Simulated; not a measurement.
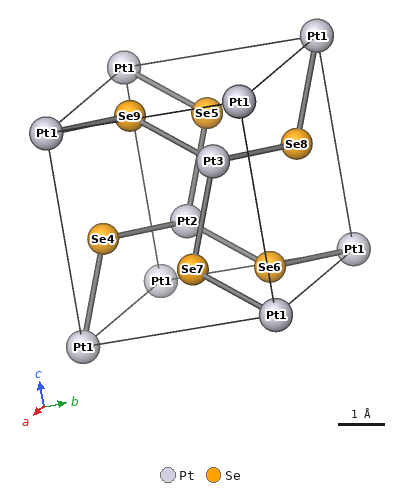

*The structure (ball-and-stick view of the cell of the calculation, seen slightly off an axis; atoms are numbered from 1 in the order of the input). An atom can appear more than once, as a periodic image.*

Near neighbours in the periodic cell (some may lie outside the picture): Pt has 6 Se at 2.49 Å; Se has 3 Pt at 2.49 Å.

**Single-point calculation, with input and output: PtSe₂**

PtSe₂ (P-3m1, 9 atoms in the cell), computed with DFT, r2SCAN, plane waves, PAW, no spin polarisation.

The structure derives from an entry of the Crystallography Open Database. Figures and captions count atoms from 1; the log counts them from 0 in places.

**The input**
```yaml
crystal:
  lattice:
    - [-1.8620003023, -3.2250791273, 5.062]
    - [3.7240006046, 0.0, 5.062]
    - [-1.8620003023, 3.2250791273, 5.062]
  atoms:
    - { symbol: Pt, position: [0.0, 0.0, 0.0] }
    - { symbol: Pt, position: [0.3333333333, 0.3333333333, 0.3333333333] }
    - { symbol: Pt, position: [0.6666666667, 0.6666666667, 0.6666666667] }
    - { symbol: Se, position: [0.75, 0.0833333333, 0.4166666667] }
    - { symbol: Se, position: [0.0833333333, 0.4166666667, 0.75] }
    - { symbol: Se, position: [0.4166666667, 0.75, 0.0833333333] }
    - { symbol: Se, position: [0.9166666667, 0.5833333333, 0.25] }
    - { symbol: Se, position: [0.25, 0.9166666667, 0.5833333333] }
    - { symbol: Se, position: [0.5833333333, 0.25, 0.9166666667] }
basis:
  ecutwfc: 420
kpoints:
  mp_grid: { grid: [8, 8, 8], shift: [0.5, 0.5, 0.5] }
hamiltonian:
  xc: r2scan
scf:
  occupations: { method: gaussian, width: 0.15 }
output:
  forces: true
  eigenvalues: true
  stress: true
```

Run on 2 threads of Arm Neoverse V2, 24 GiB of memory available, shared host.

Command:
```bash
dft run input.yaml --threads 2 --pin off --max-ram 5120MiB --backend cpu --events-out ev --progress --plain --runs-dir out
```

**Output**
```
Warning: basis.ecutwfc = 420 eV is below the records' recommended 500 eV, and the density's cutoff is lower with it unless basis.ecutrho_ratio is high enough to keep the records' density cutoff: compare with a run at a higher cutoff
Engine: dft, aarch64-unknown-linux-gnu
Pseudopotentials: kind: paw
Pseudopotential: Pt, paw, valence charge 18, recommended cutoff 500 eV (meta_gga), Pt.paw
Pseudopotential: Se, paw, valence charge 16, recommended cutoff 500 eV (meta_gga), Se.paw
Functional definition: r2SCAN
  parameter k0 = 0.174
  parameter k1 = 0.065
  parameter a1 = 4.9479
  exchange = r2scan_x(k0 = k0, k1 = k1, a1 = a1)
  correlation = r2scan_c
Crystal: 9 atoms, lattice volume = 182.387 Å³
Basis set: ecut = 420 eV, 3581 PW (Γ), exchange–correlation on 180×180×180 points (64 copies of the dense FFT grid, shifted against one another)
Bands: 90, of which v1, the nominal top of the filled ones, is band 75 counted from 1 (74 counted from 0)
Symmetry: 18 space group operations
Space group: P-3m1 (ITA 164), of the structure as read, at distance tolerance 5.7e-5 Å
k-points: 88 of 512
Non-local potential: Pt, projectors of the file, l = 0: 3, l = 1: 2, l = 2: 2, l = 3: 1
Non-local potential: Se, projectors of the file, l = 0: 2, l = 1: 2, l = 2: 3, l = 3: 1
PAW form: soft (Blöchl's): semilocal exchange-correlation on the pseudo side does not see the compensation charge
PAW frozen core: Pt, regenerated for the run's functional (the file was generated under x = pbe(κ = 0.804, μ = 0.2195149727645171), c = pbe(β = 0.06672455060314922))
PAW frozen core: Se, regenerated for the run's functional (the file was generated under x = pbe(κ = 0.804, μ = 0.2195149727645171), c = pbe(β = 0.06672455060314922))
PAW one-centre angular grid: Pt, 590 points (default); XC on 160 Gauss nodes
PAW one-centre angular grid: Se, 590 points (default); XC on 160 Gauss nodes
Initial density: superposition of atomic densities (neutral atoms: chi_scale 0, normalization atom), corrected by the library's trained network
Initial wavefunctions: pseudopotential atomic-orbital guess
Functional: x = r2scan, c = r2scan; τ floored in thin density (d = 2e-4 eV/Å³)
SCF iter   1: F=—  HF=-70482.917015 eV  |F-HF|=—  |Δ(HF+E_count)|=         —  Δρ=6.19e-3  dr2=3.24e-2  dr2_τ=1.72e-1  ethr=1.77e-3  ⟨swp⟩=5.0  Hψ=26724  notcnv=0  defer=50
preconditioner: auto → Kerker (q_TF=auto, 2.641 Å⁻¹)  [metal: Δε(μ)=0.025 eV  Ē_g=10.756 eV  σ=0.150 eV  W_gap=0.09  n_scr=58 (ndim 8)  ℏωp=22.3 eV  f_vac=0.036  D(μ)=1.36/eV (n_scr^D=0)]
SCF iter   2: F=—  HF=-70483.017824 eV  |F-HF|=—  |Δ(HF+E_count)|=   1.01e-1  Δρ=4.21e-3  dr2=1.46e-2  dr2_τ=1.03e-3  ethr=2.16e-5  ⟨swp⟩=2.0  Hψ=14701  notcnv=0  defer=237
SCF iter   3: F=—  HF=-70483.020517 eV  |F-HF|=—  |Δ(HF+E_count)|=   2.69e-3  Δρ=1.38e-3  dr2=2.87e-3  dr2_τ=1.65e-4  ethr=9.70e-6  ⟨swp⟩=1.5  Hψ=7189  notcnv=0  defer=237
SCF iter   4: F=—  HF=-70483.020787 eV  |F-HF|=—  |Δ(HF+E_count)|=   2.70e-4  Δρ=3.35e-4  dr2=2.26e-4  dr2_τ=9.19e-6  ethr=1.91e-6  ⟨swp⟩=2.0  Hψ=10038  notcnv=0  defer=237
SCF iter   5: F=—  HF=-70483.020822 eV  |F-HF|=—  |Δ(HF+E_count)|=   3.45e-5  Δρ=1.02e-4  dr2=2.28e-5  dr2_τ=2.82e-6  ethr=1.51e-7  ⟨swp⟩=2.0  Hψ=10040  notcnv=0  defer=237
SCF iter   6: F=—  HF=-70483.020976 eV  |F-HF|=—  |Δ(HF+E_count)|=   1.54e-4  Δρ=4.69e-5  dr2=3.13e-6  dr2_τ=5.09e-7  ethr=1.52e-8  ⟨swp⟩=2.0  Hψ=12684  notcnv=0  defer=237
SCF iter   7: F=—  HF=-70483.020976 eV  |F-HF|=—  |Δ(HF+E_count)|=   6.54e-7  Δρ=1.07e-5  dr2=2.42e-7  dr2_τ=1.57e-8  ethr=2.09e-9  ⟨swp⟩=2.0  Hψ=12678  notcnv=0  defer=237
SCF iter   8: F=-70483.020977 eV  HF=-70483.020977 eV  |F-HF|=8.29e-10  |Δ(HF+E_count)|=   1.69e-7  Δρ=2.84e-6  dr2=2.59e-8  dr2_τ=3.32e-10  ethr=6.67e-11  ⟨swp⟩=9.2  Hψ=31766  notcnv=0
SCF 1 converged in 8 iterations: F = -70483.020977 eV  dr2 = 2.59e-8
  greatest PAW one-centre occupation: 1.000 electrons in one spin orbital (limit 2), on the Pt atom at site 2 (counted from 0), in its partial waves of l = 0
SCF converged after 8 iterations
Free energy (F): -70483.020977 eV
Harris-Foulkes:  -70483.020977 eV  (|F-HF|=8.29e-10)
Internal energy: -70483.006766 eV  (E = F + TS)
E sigma→0 (E₀):  -70483.013871 eV
Entropy (-TS):   -0.014211 eV (-1.579 meV/atom)
Fermi energy:    13.185041 eV
--- Per-component energies (eV) ---
  E_band       = -3017.330398
  E_kinetic    = 2628.640093
  E_local      = -20385.940677  (includes V_loc(G=0)·N_el)
  E_nonlocal   = -2963.588011
  E_hartree    = 9459.174615
  E_xc         = -1343.058233
  E_vxc        = -1651.950807  (∫ρ·V_xc dr)
  E_paw        = -39993.143994  (= ΣΔE_a)
  E_vpaw       = 341.026417  (= ΣTr[D̂ρ^β])
  E_aug_tail   = -0.002953  (compensation charges beyond the density's cutoff)
  E_vtau       = 96.138937  (kinetic-family band-sum trace: ∫τ·v_τ [+ j·A + Jᵃ·Aᵃ] dr)
  E_ewald      = -17873.804501
  E_core_change = -11.283105  (= ΣΔE_core)
  E_smearing   = -0.014211  (= −TS)
  E_closure    = -0.000000  (closes the sum)
  Σ components = -70483.020977   (vs F -70483.020977, Δ=0.00e0)
--- Forces (eV/Å), atoms counted from 1 ---
  atom   1  Pt     0.00000000     0.00000000     0.00000000
  atom   2  Pt     0.00000000     0.00000000     0.00000000
  atom   3  Pt     0.00000000     0.00000000    -0.00000000
  atom   4  Se    -0.00000000    -0.00000000     0.36512041
  atom   5  Se    -0.00000000    -0.00000000     0.36512041
  atom   6  Se    -0.00000000    -0.00000000     0.36512041
  atom   7  Se     0.00000000     0.00000000    -0.36512041
  atom   8  Se     0.00000000     0.00000000    -0.36512041
  atom   9  Se     0.00000000     0.00000000    -0.36512041
  max |Σ_I F_I| component: 1.11e-16 eV/Å
--- Stress (GPa, compression-positive) ---
        4.904333       0.000000       0.000000
       -0.000000       4.904333       0.000000
        0.000000       0.000000       4.911967
  P = ⅓ Tr σ = 4.9069 GPa (49.069 kbar)
--- Band table (eV; the first three rows and the last of 88) ---
  k-point 0: bands = ["-88.6417", "-88.6414", "-88.6414", "-42.2886", "-42.2886", "-42.2886", "-42.2886", "-42.2804", "-42.2804", "-42.1812", "-42.1802", "-42.1802", "-36.3241", "-36.3241", "-36.3235", "-36.3233", "-36.3229", "-36.3229", "-36.3228", "-36.3228", "-36.3215", "-36.3214", "-36.3214", "-36.3213", "-36.3026", "-36.3026", "-36.3025", "-36.3016", "-36.2998", "-36.2998", "-36.2997", "-36.2997", "-36.2992", "-36.2984", "-36.2974", "-36.2974", "-36.2896", "-36.2893", "-36.2890", "-36.2890", "-36.2890", "-36.2890", "-3.2064", "-1.1057", "-1.1057", "-1.0966", "-1.0966", "-0.3038", "5.6827", "6.1979", "6.3356", "6.3356", "6.4139", "6.4139", "6.4316", "6.5202", "6.5202", "8.2935", "8.2935", "8.3810", "8.3810", "8.8379", "8.8379", "8.8919", "9.0533", "9.2007", "9.5089", "10.3512", "10.4577", "10.4577", "10.6517", "10.6517", "11.9121", "11.9121", "13.3960", "14.3482", "14.3482", "14.6902", "14.6902", "15.0025", "15.0025", "17.1873", "18.0124", "18.8207", "19.7212", "20.8345", "20.8345", "21.1919", "21.1992", "21.2633"]
  k-point 1: bands = ["-88.6416", "-88.6414", "-88.6414", "-42.2899", "-42.2896", "-42.2871", "-42.2870", "-42.2810", "-42.2806", "-42.1812", "-42.1803", "-42.1802", "-36.3240", "-36.3239", "-36.3237", "-36.3234", "-36.3231", "-36.3230", "-36.3226", "-36.3224", "-36.3217", "-36.3215", "-36.3214", "-36.3213", "-36.3026", "-36.3025", "-36.3023", "-36.3013", "-36.3000", "-36.2999", "-36.2997", "-36.2995", "-36.2994", "-36.2982", "-36.2977", "-36.2975", "-36.2896", "-36.2893", "-36.2891", "-36.2891", "-36.2890", "-36.2890", "-3.1177", "-1.2315", "-1.1863", "-1.0439", "-1.0404", "-0.3965", "5.8238", "5.9014", "6.0043", "6.3746", "6.4099", "6.4446", "6.5657", "6.8322", "7.0632", "8.0548", "8.1375", "8.2246", "8.4418", "8.7629", "8.7869", "9.1128", "9.2032", "9.2192", "9.6608", "10.2407", "10.3844", "10.5025", "10.5667", "11.0610", "11.5960", "11.8802", "13.2032", "13.8121", "14.4387", "14.4694", "14.8145", "14.8587", "15.2776", "17.6672", "18.4611", "18.5369", "19.4610", "20.3956", "20.5619", "20.9730", "21.0804", "21.4334"]
  k-point 2: bands = ["-88.6416", "-88.6414", "-88.6414", "-42.2909", "-42.2897", "-42.2856", "-42.2853", "-42.2826", "-42.2811", "-42.1811", "-42.1803", "-42.1803", "-36.3239", "-36.3238", "-36.3236", "-36.3235", "-36.3233", "-36.3230", "-36.3223", "-36.3219", "-36.3219", "-36.3219", "-36.3215", "-36.3215", "-36.3025", "-36.3023", "-36.3018", "-36.3012", "-36.3001", "-36.3001", "-36.2998", "-36.2995", "-36.2993", "-36.2984", "-36.2981", "-36.2977", "-36.2895", "-36.2893", "-36.2892", "-36.2891", "-36.2890", "-36.2890", "-2.8993", "-1.4971", "-1.3047", "-0.9916", "-0.9613", "-0.5452", "5.4791", "5.9879", "6.0959", "6.4871", "6.5307", "6.6111", "6.6747", "7.0720", "7.6044", "7.6953", "7.8845", "8.1915", "8.5344", "8.6169", "8.6445", "9.2888", "9.3013", "9.4039", "9.7515", "9.9167", "10.4536", "10.4627", "10.8410", "11.1779", "11.5242", "11.7092", "12.8085", "13.5867", "14.3879", "14.5335", "14.6195", "14.7524", "15.2175", "18.4038", "18.5566", "18.7181", "18.9544", "19.4114", "20.5568", "20.7101", "21.3454", "21.4356"]
  k-point 87: bands = ["-88.6416", "-88.6414", "-88.6414", "-42.2899", "-42.2896", "-42.2871", "-42.2870", "-42.2810", "-42.2806", "-42.1812", "-42.1802", "-42.1802", "-36.3238", "-36.3238", "-36.3237", "-36.3236", "-36.3230", "-36.3230", "-36.3226", "-36.3225", "-36.3218", "-36.3216", "-36.3212", "-36.3212", "-36.3030", "-36.3028", "-36.3013", "-36.3012", "-36.2999", "-36.2998", "-36.2995", "-36.2995", "-36.2989", "-36.2988", "-36.2980", "-36.2978", "-36.2897", "-36.2892", "-36.2891", "-36.2891", "-36.2891", "-36.2891", "-2.5675", "-1.3991", "-1.2544", "-1.1911", "-1.0771", "-1.0346", "5.8746", "5.9632", "6.3238", "6.4270", "6.6244", "6.6796", "6.8225", "6.9463", "7.4146", "8.0730", "8.0985", "8.1585", "8.2943", "8.7248", "8.7436", "9.1648", "9.1993", "9.7364", "9.8840", "10.2660", "10.4708", "10.5825", "10.6281", "11.2182", "11.3174", "11.5368", "12.1536", "13.4857", "13.6293", "13.9791", "14.2153", "15.0399", "15.3299", "18.0081", "18.2428", "18.6961", "19.4842", "20.5991", "20.6485", "20.8299", "20.9888", "21.6890"]
```

**Summary**

- outcome: converged
- space group (tolerance 0.01 Å): P-3m1 (164)
- electrons treated: 150
- free energy: −70483.0210 eV
- Fermi energy: 13.185 eV
- gap on the k-point mesh: none (metallic)
- pressure: 4.91 GPa
- largest force (length of the vector): 0.365 eV/Å
- wall time: 68 s (CPU time 2.3 min)
- peak memory: 1.4 GiB

**Remarks**

Settings chosen away from the usual ones: kpoints.mp_grid.shift set to [0.5, 0.5, 0.5]; kpoints.mp_grid.grid set to [8, 8, 8] (from [12, 12, 12]); hamiltonian.xc set to r2scan (from lda). These settings are looser than, or depart from, a standard set-up, so the numbers are not reference values for this system. The program warns: the cutoff is below the recommended one. Spin–orbit coupling is left out, which matters for Pt.
